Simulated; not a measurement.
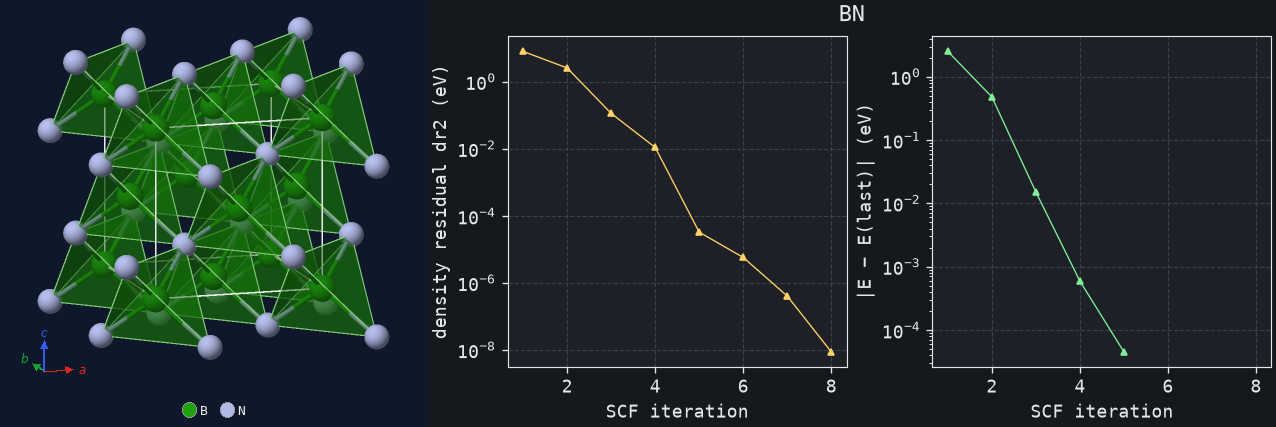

Beside the plot: the structure in its conventional cell.

The plot shows the SCF iterations of a calculation: density residual dr2, distance of the Harris–Foulkes energy from its last value. Energy differences below 3 × 10⁻⁶ eV aren't drawn. The starting density is a sum of atomic densities corrected by a trained network.

BN (2 atoms in the cell), run with an electronic-structure code.

```
crystal:
  lattice:
    - [0.0, 1.8123485119, 1.8123485119]
    - [1.8123485119, 0.0, 1.8123485119]
    - [1.8123485119, 1.8123485119, 0.0]
  atoms:
    - { symbol: B, position: [0.0, 0.0, 0.0] }
    - { symbol: "N", position: [0.75, 0.75, 0.75] }
basis:
  ecutwfc: 420
kpoints:
  mp_grid: { grid: [1, 1, 1] }
hamiltonian:
  xc: pbe
scf:
  occupations: { method: gaussian, width: 0.02 }
  max_iter: 60
output:
  forces: true
  eigenvalues: true
  stress: true
```

Command:
```bash
dft run input.yaml --threads 1 --pin off --max-ram 2560MiB --backend cpu --events-out ev --progress --plain --runs-dir out
```

### Did the calculation converge?

Converged, in 8 iterations. The residual falls at every step.

### What is the residual at the start and at the end?

It starts near 8 and ends near 9 × 10⁻⁹ eV.

### Is anything amiss with this input?

The input holds a fault (one k-point for a small cell). The SCF closed all the same, which doesn't make the results meaningful for the real system.

Time and hardware: a run of the calculation behind this (2 atoms in its input) took 0.3 s (wall time) on one thread of Arm Neoverse V1. The host was shared with other jobs. The program was a development build.
